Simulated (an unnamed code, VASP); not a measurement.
# Cross-check of CdSe (Cadmoselite) between VASP and the unnamed code, part 2 of 2

Wanted: the spread between two codes on one cell, functional and k mesh.  Valence electrons are named where the data sets of a main pair hold unlike numbers.

VASP 6.6.1 and the unnamed code.

So far: Set-up; the unnamed code: band structure, HSE06, spin-orbit coupling.

**3. VASP: band structure, HSE06, spin-orbit coupling**

Level of this step: HSE06, spin-orbit coupling; plane waves and PAW (Cd, Se) (VASP).

The same cell, functional, mesh and smearing now go to VASP, with its own data sets.

Lines of VASP's logs that name or quote its potential files are left out.

The run reads the wave functions of an earlier VASP run, which isn't shown here.

Contents of INCAR:

```
SYSTEM = CdSe
PREC = Accurate
ENCUT = 400
EDIFF = 1E-06
NELM = 100
ISMEAR = 0
SIGMA = 0.02
LREAL = .FALSE.
ALGO = Normal
LHFCALC = .TRUE.
AEXX = 0.25
GGA = PE
HFSCREEN = 0.2
LASPH = .TRUE.
LNONCOLLINEAR = .TRUE.
MAGMOM = 0 0 0 0 0 0 0 0 0 0 0 0
NBANDS = 48
GGA_COMPAT = .FALSE.
LSORBIT = .TRUE.
PRECFOCK = Fast
LORBIT = 11
LWAVE = .FALSE.
LCHARG = .FALSE.
KPAR = 4
```

Contents of POSCAR:

```
CdSe
1.0
    4.2990000000      0.0000000000      0.0000000000
   -2.1495000000      3.7230432109      0.0000000000
    0.0000000000      0.0000000000      7.0100000000
Cd Se
2 2
Direct
    0.3333333333      0.6666666667      0.0000000000
    0.6666666667      0.3333333333      0.5000000000
    0.3333333333      0.6666666667      0.3767900000
    0.6666666667      0.3333333333      0.8767900000
```

Contents of KPOINTS:

```
Automatic mesh
0
Gamma
4 4 2
0 0 0
```

Contents of KPOINTS_OPT:

```
Line mode
6
Line-mode
Reciprocal
  0.00000000   0.00000000   0.00000000 GAMMA
  0.50000000   0.00000000   0.00000000 M

  0.50000000   0.00000000   0.00000000 M
  0.33333333   0.33333333   0.00000000 K

  0.33333333   0.33333333   0.00000000 K
  0.00000000   0.00000000   0.00000000 GAMMA

  0.00000000   0.00000000   0.00000000 GAMMA
  0.00000000   0.00000000   0.50000000 A

  0.00000000   0.00000000   0.50000000 A
  0.50000000   0.00000000   0.50000000 L

  0.50000000   0.00000000   0.50000000 L
  0.33333333   0.33333333   0.50000000 H

  0.33333333   0.33333333   0.50000000 H
  0.00000000   0.00000000   0.50000000 A

  0.50000000   0.00000000   0.50000000 L
  0.50000000   0.00000000   0.00000000 M

  0.33333333   0.33333333   0.00000000 K
  0.33333333   0.33333333   0.50000000 H
```

The projector-augmented-wave data sets are Cd and Se (PBE family, release 64).

Command:

```
$ mpirun -np 8 vasp_ncl
```

Numbers of over 12 decimals in the logs are rounded to 6 here.

The program printed:

```text
[banner, memory and clock lines left out]
running    8 mpi-ranks, on    1 nodes
 distrk:  each k-point on    2 cores,    4 groups
 distr:  one band on    1 cores,    2 groups

 POSCAR found type information on POSCAR CdSe
 POSCAR found :  2 types and       4 ions
|                                                                             |
|           W    W    AA    RRRRR   N    N  II  N    N   GGGG   !!!           |
|           W    W   A  A   R    R  NN   N  II  NN   N  G    G  !!!           |
|           W    W  A    A  R    R  N N  N  II  N N  N  G       !!!           |
|           W WW W  AAAAAA  RRRRR   N  N N  II  N  N N  G  GGG   !            |
|           WW  WW  A    A  R   R   N   NN  II  N   NN  G    G                |
|           W    W  A    A  R    R  N    N  II  N    N   GGGG   !!!           |
|                                                                             |
|     For optimal performance we recommend to set                             |
|       NCORE = 2 up to number-of-cores-per-socket                            |
|     NCORE specifies how many cores store one orbital (NPAR=cpu/NCORE).      |
|     This setting can greatly improve the performance of VASP for DFT.       |
|     The default, NCORE=1 might be grossly inefficient on modern             |
|     multi-core architectures or massively parallel machines. Do your        |
|     Unfortunately you need to use the default for GW and RPA                |
|     calculations (for HF NCORE is supported but not extensively tested      |
|     yet).                                                                   |
|                                                                             |

 LDA part: xc-table for (Slater+PW92), standard interpolation
 found WAVECAR, reading the header
 POSCAR, INCAR and KPOINTS ok, starting setup
 FFT: planning ... GRIDC
 FFT: planning ... GRID_SOFT
 FFT: planning ... GRID
 reading WAVECAR
 the WAVECAR file was read successfully
 initial charge from wavefunction
 entering main loop
       N       E                     dE             d eps       ncg     rms          rms(c)
DAV:   1    -0.137510156893E+02   -0.13751E+02   -0.98861E-01   776   0.804E+00    0.300E+00
DAV:   2    -0.137612140740E+02   -0.10198E-01   -0.93433E-02   832   0.319E+00    0.177E+00
DAV:   3    -0.137585689300E+02    0.26451E-02   -0.66062E-03   848   0.825E-01    0.108E+00
DAV:   4    -0.137578385418E+02    0.73039E-03   -0.83268E-04   872   0.246E-01    0.639E-01
DAV:   5    -0.137576457140E+02    0.19283E-03   -0.18883E-04   856   0.903E-02    0.374E-01
DAV:   6    -0.137575893412E+02    0.56373E-04   -0.35454E-05   856   0.414E-02    0.216E-01
DAV:   7    -0.137575691460E+02    0.20195E-04   -0.67234E-06   864   0.197E-02    0.124E-01
DAV:   8    -0.137575623934E+02    0.67527E-05   -0.29805E-06   720   0.123E-02    0.709E-02
DAV:   9    -0.137575604458E+02    0.19476E-05   -0.12138E-06   656   0.751E-03    0.405E-02
DAV:  10    -0.137575599897E+02    0.45609E-06   -0.44378E-07   544   0.461E-03
   1 F= -.13757560E+02 E0= -.13757560E+02  d E =-.150888E-17  mag=     0.0000     0.0000    -0.0000
 Start KPOINTS_OPT (optional k-point list driver)
k-point batch [1-8\54]
       N       E                     dE             ncg
DAV:   1     0.374618250070E+03   -0.37080E+04      768
DAV:   2    -0.177038217936E+04   -0.21450E+04      856
DAV:   3    -0.192961683818E+04   -0.15923E+03      880
DAV:   4    -0.193357092184E+04   -0.39541E+01      840
DAV:   5    -0.193361268327E+04   -0.41761E-01      856
DAV:   6    -0.193361328265E+04   -0.59938E-03      840
DAV:   7    -0.193361329305E+04   -0.10405E-04      720
DAV:   8    -0.193361329332E+04   -0.26805E-06      584
[...]
k-point batch [49-54\54]
       N       E                     dE             ncg
DAV:   1     0.205260085420E+04   -0.56610E+04      576
DAV:   2     0.476563505121E+03   -0.15760E+04      624
DAV:   3     0.366576599842E+03   -0.10999E+03      680
DAV:   4     0.364054038843E+03   -0.25226E+01      648
DAV:   5     0.364032785730E+03   -0.21253E-01      656
DAV:   6     0.364032589499E+03   -0.19623E-03      640
DAV:   7     0.364032587600E+03   -0.18993E-05      528
DAV:   8     0.364032587568E+03   -0.31601E-07      448
```

Parts of OUTCAR (step 3):

```text
ion  position               nearest neighbor table
   1  0.333  0.667  0.000-   4 2.63   4 2.63   4 2.63   3 2.64
   2  0.667  0.333  0.500-   3 2.63   3 2.63   3 2.63   4 2.64
   3  0.333  0.667  0.377-   2 2.63   2 2.63   2 2.63   1 2.64
   4  0.667  0.333  0.877-   1 2.63   1 2.63   1 2.63   2 2.64

  LATTYP: Found a hexagonal cell.
 ALAT       =     4.2990000000
 C/A-ratio  =     1.6306117702

 Subroutine GETGRP returns: Found 12 space group operations
 (whereof  6 operations were pure point group operations)

The static configuration has the point symmetry C_3v.
 The point group associated with its full space group is C_6v.

 Found      8 irreducible k-points:

   k-points           NKPTS =      8   k-points in BZ     NKDIM =     32   number of bands    NBANDS=     48

   dimension x,y,z NGX =    28 NGY =   28 NGZ =   48
   dimension x,y,z NGXF=    56 NGYF=   56 NGZF=   96

   ENCUT  =  400.0 eV  29.40 Ry    5.42 a.u.   7.01  7.01 11.43*2*pi/ulx,y,z

   NELECT =      36.0000    total number of electrons

 k-points in reciprocal lattice and weights: Automatic mesh
   0.00000000  0.00000000  0.00000000       0.031
   0.25000000  0.00000000  0.00000000       0.188
   0.50000000  0.00000000  0.00000000       0.094
   0.25000000  0.25000000  0.00000000       0.188
   0.00000000  0.00000000  0.50000000       0.031
   0.25000000  0.00000000  0.50000000       0.188
   0.50000000  0.00000000  0.50000000       0.094
   0.25000000  0.25000000  0.50000000       0.188

  exchange ACFDT corr.  =         0.00000000  see jH, gK, PRB 81, 115126

 average (electrostatic) potential at core
       1 -33.5177       2 -33.5177       3 -52.6766       4 -52.6766

 E-fermi :   0.6079

 k-point     1 :       0.0000    0.0000    0.0000
  band No.  band energies     occupation
    ...
     32       0.0784      1.00000
     33       0.4710      1.00000
     34       0.4710      1.00000
     35       0.4929      1.00000
     36       0.4929      1.00000
     37       2.0157      0.00000
     38       2.0157      0.00000
     39       3.5624      0.00000
     40       3.5624      0.00000
     41       7.0858      0.00000
    ...

 k-point     2 :       0.2500    0.0000    0.0000
  band No.  band energies     occupation
    ...
     32      -1.1010      1.00000
     33      -0.2489      1.00000
     34      -0.2417      1.00000
     35       0.0033      1.00000
     36       0.0279      1.00000
     37       3.9501      0.00000
     38       3.9591      0.00000
     39       4.8439      0.00000
     40       4.8733      0.00000
     41       6.5223      0.00000
    ...

 k-point     3 :       0.5000    0.0000    0.0000
  band No.  band energies     occupation
    ...
     32      -1.6395      1.00000
     33      -1.0688      1.00000
     34      -1.0688      1.00000
     35      -0.4426      1.00000
     36      -0.4426      1.00000
     37       4.5990      0.00000
     38       4.5990      0.00000
     39       4.6668      0.00000
     40       4.6668      0.00000
     41       6.0340      0.00000
    ...

  energy-cutoff  :      400.00
  volume of cell :      112.20
      direct lattice vectors                 reciprocal lattice vectors
     4.299000000  0.000000000  0.000000000     0.232612235  0.134298737  0.000000000
    -2.149500000  3.723043211  0.000000000     0.000000000  0.268597473  0.000000000
     0.000000000  0.000000000  7.010000000     0.000000000  0.000000000  0.142653352

 POSITION                                       TOTAL-FORCE (eV/Angst)
 -----------------------------------------------------------------------------------
     -0.00000      2.48203      0.00000        -0.000000     -0.000000      0.045184
      2.14950      1.24101      3.50500        -0.000000      0.000000      0.045184
     -0.00000      2.48203      2.64130         0.000000     -0.000000     -0.045184
      2.14950      1.24101      6.14630        -0.000000      0.000000     -0.045184
 -----------------------------------------------------------------------------------
    total drift:                                0.000000     -0.000000     -0.000262

  FREE ENERGIE OF THE ION-ELECTRON SYSTEM (eV)
  ---------------------------------------------------
  free  energy   TOTEN  =       -13.7575599897 eV

  energy  without entropy=      -13.7575599897  energy(sigma->0) =      -13.75755999

 Spin-Orbit-Coupling matrix elements
 Ion:    1  E_soc:     -0.0553643
 Ion:    2  E_soc:     -0.0553643
 Ion:    3  E_soc:     -0.0370061
 Ion:    4  E_soc:     -0.0370061

 total charge
# of ion       s       p       d       tot
------------------------------------------
    1        0.413   0.313   9.595  10.322
    2        0.413   0.313   9.595  10.322
    3        1.447   2.468   0.020   3.935
    4        1.447   2.468   0.020   3.935
--------------------------------------------------
tot          3.721   5.563  19.231  28.514

 magnetization (x)
# of ion       s       p       d       tot
------------------------------------------
    1        0.000  -0.000   0.000  -0.000
    2        0.000   0.000   0.000   0.000
    3        0.000   0.000  -0.000   0.000
    4       -0.000  -0.000  -0.000  -0.000
--------------------------------------------------
tot         -0.000   0.000  -0.000   0.000

 magnetization (y)
# of ion       s       p       d       tot
------------------------------------------
    1        0.000   0.000  -0.000  -0.000
    2        0.000   0.000   0.000   0.000
    3        0.000   0.000   0.000   0.000
    4        0.000   0.000   0.000   0.000
--------------------------------------------------
tot          0.000   0.000  -0.000   0.000

 magnetization (z)
# of ion       s       p       d       tot
------------------------------------------
    1        0.000  -0.000   0.000   0.000
    2        0.000  -0.000  -0.000   0.000
    3        0.000   0.000   0.000   0.000
    4       -0.000   0.000   0.000   0.000
--------------------------------------------------
tot          0.000  -0.000   0.000   0.000

[... 3 further parts left out ...]
```

The k-mesh is coarse for exact exchange; levels may shift by about 0.1 eV on a finer one. The PAW data sets were made with PBE, which is usual practice but a small mismatch for other functionals.

**4. Differences**

Known differences besides the potentials themselves: spin-orbit coupling enters by fully relativistic files in the unnamed code and inside the spheres in VASP; exact exchange at q = 0 is treated differently, which shows on coarse meshes; VASP keeps PBE cores, the unnamed code makes them for the functional; the data sets hold 72 valence electrons in the unnamed code (on its fully relativistic PAW (standard-fr) files) and 36 in VASP; the cutoff is 420 eV in the unnamed code and 400 eV in VASP; VASP takes a coarser grid for exact exchange (PRECFOCK = Fast). Total energies have different zeros and are not compared.

Both answers:

| quantity | unnamed code | VASP | difference |
| --- | --- | --- | --- |
| gap over the path points (eV) | 1.519 | 1.523 | -0.004 |

Forces (eV/Å; atoms numbered as in POSCAR):

| atom | unnamed code x, y, z | VASP x, y, z |
| --- | --- | --- |
| Cd1 | 0.000, 0.000, 0.044 | 0.000, 0.000, 0.045 |
| Cd2 | 0.000, 0.000, 0.044 | 0.000, 0.000, 0.045 |
| Se3 | 0.000, 0.000, -0.044 | 0.000, 0.000, -0.045 |
| Se4 | 0.000, 0.000, -0.044 | 0.000, 0.000, -0.045 |

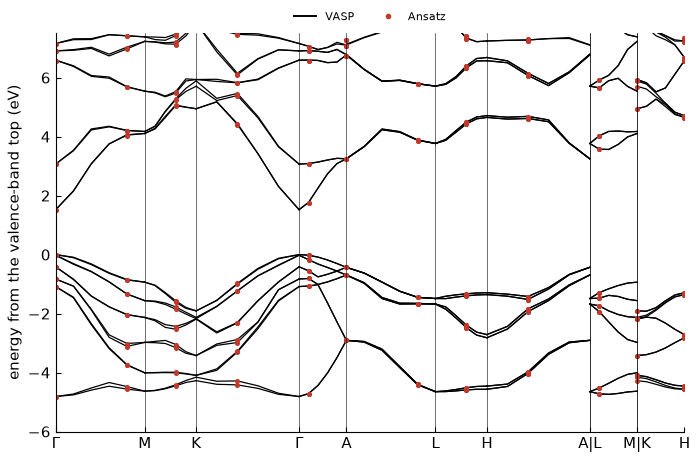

Bands from VASP (lines) and levels from the unnamed code (dots). Dots without a line are higher empty bands that the VASP plot leaves out.

Levels at points of the path, from each program's valence-band top (eV; 8 filled, then empty):

| k (reciprocal lattice) | unnamed code | VASP |
| --- | --- | --- |
| 0.000 0.000 0.000 | -0.83 -0.83 -0.42 -0.42 -0.02 -0.02 0.00 0.00 1.52 1.52 3.06 3.06 6.57 6.57 | -0.83 -0.83 -0.41 -0.41 -0.02 -0.02 0.00 0.00 1.52 1.52 3.07 3.07 6.59 6.59 |
| 0.400 0.000 0.000 | -3.12 -3.02 -2.05 -2.04 -1.34 -1.34 -0.86 -0.85 4.04 4.05 4.20 4.20 5.67 5.68 | -3.11 -3.01 -2.04 -2.03 -1.34 -1.34 -0.86 -0.85 4.05 4.07 4.21 4.21 5.68 5.69 |
| 0.400 0.200 0.000 | -3.16 -3.05 -2.54 -2.44 -1.85 -1.78 -1.62 -1.56 5.03 5.06 5.24 5.27 5.47 5.51 | -3.15 -3.05 -2.53 -2.44 -1.85 -1.77 -1.62 -1.56 5.05 5.07 5.25 5.28 5.48 5.52 |
| 0.200 0.200 0.000 | -2.99 -2.88 -2.32 -2.31 -1.24 -1.24 -1.00 -0.98 4.40 4.43 5.38 5.45 5.81 5.82 | -2.98 -2.88 -2.32 -2.30 -1.23 -1.23 -1.00 -0.98 4.41 4.44 5.39 5.46 5.83 5.83 |
| 0.000 0.000 0.100 | -0.81 -0.81 -0.56 -0.56 -0.17 -0.17 -0.02 -0.02 1.76 1.76 3.08 3.08 6.58 6.58 | -0.81 -0.81 -0.55 -0.55 -0.17 -0.17 -0.02 -0.02 1.77 1.77 3.09 3.09 6.60 6.60 |
| 0.000 0.000 0.500 | -0.70 -0.70 -0.70 -0.70 -0.43 -0.43 -0.43 -0.43 3.24 3.24 3.24 3.24 6.74 6.74 | -0.69 -0.69 -0.69 -0.69 -0.43 -0.43 -0.43 -0.43 3.25 3.25 3.25 3.25 6.77 6.77 |
| 0.400 0.000 0.500 | -1.68 -1.68 -1.66 -1.66 -1.45 -1.45 -1.45 -1.45 3.87 3.87 3.88 3.88 5.78 5.78 | -1.67 -1.67 -1.65 -1.65 -1.45 -1.45 -1.45 -1.45 3.88 3.88 3.88 3.88 5.79 5.79 |
| 0.400 0.200 0.500 | -2.48 -2.48 -2.40 -2.40 -1.41 -1.41 -1.33 -1.33 4.42 4.42 4.49 4.49 6.32 6.32 | -2.48 -2.48 -2.39 -2.39 -1.40 -1.40 -1.33 -1.33 4.43 4.43 4.49 4.49 6.33 6.33 |
| 0.200 0.200 0.500 | -1.94 -1.94 -1.84 -1.84 -1.53 -1.53 -1.42 -1.42 4.61 4.61 4.68 4.68 6.06 6.06 | -1.93 -1.93 -1.84 -1.84 -1.52 -1.52 -1.42 -1.42 4.62 4.62 4.69 4.69 6.07 6.07 |
| 0.500 0.000 0.400 | -1.94 -1.94 -1.74 -1.74 -1.49 -1.49 -1.29 -1.29 3.57 3.57 4.02 4.02 5.65 5.65 | -1.93 -1.93 -1.74 -1.74 -1.48 -1.48 -1.29 -1.29 3.58 3.58 4.03 4.03 5.66 5.66 |

The forces differ by 0.9 meV/Å r.m.s., which is 3.4 % of the r.m.s. force of 0.026 eV/Å (both taken over all components). Among the levels compared at these points, filled levels agree within 9 meV and empty ones within 28 meV.

**5. Summary of results**

```
largest difference of a filled level at the path points (band structure, HSE06, spin-orbit coupling) : 9.1 meV
```

What this shows: The largest difference of a filled level at the path points is 9.1 meV (band structure, HSE06, spin-orbit coupling), within the 80 meV picked in this series as the mark of a large difference. The data sets hold unlike numbers of valence electrons (72 in the unnamed code and 36 in VASP), so part of the differences comes from the potentials. How closely two codes agree says nothing of how well the functional describes the real material.

[Lines on the potential files, build, host, timing and source positions are cut from VASP's logs without a mark.]

[Logs are printed without paths, hosts, clocks, repeated set-up lines and the standing remarks that a program may print on its own settings, such as how far it seeks lower states.]

[Hosts, paths, dates, database ids (printed as entryN), source tags and the programs' standing remarks are cut or masked in the printed files.]
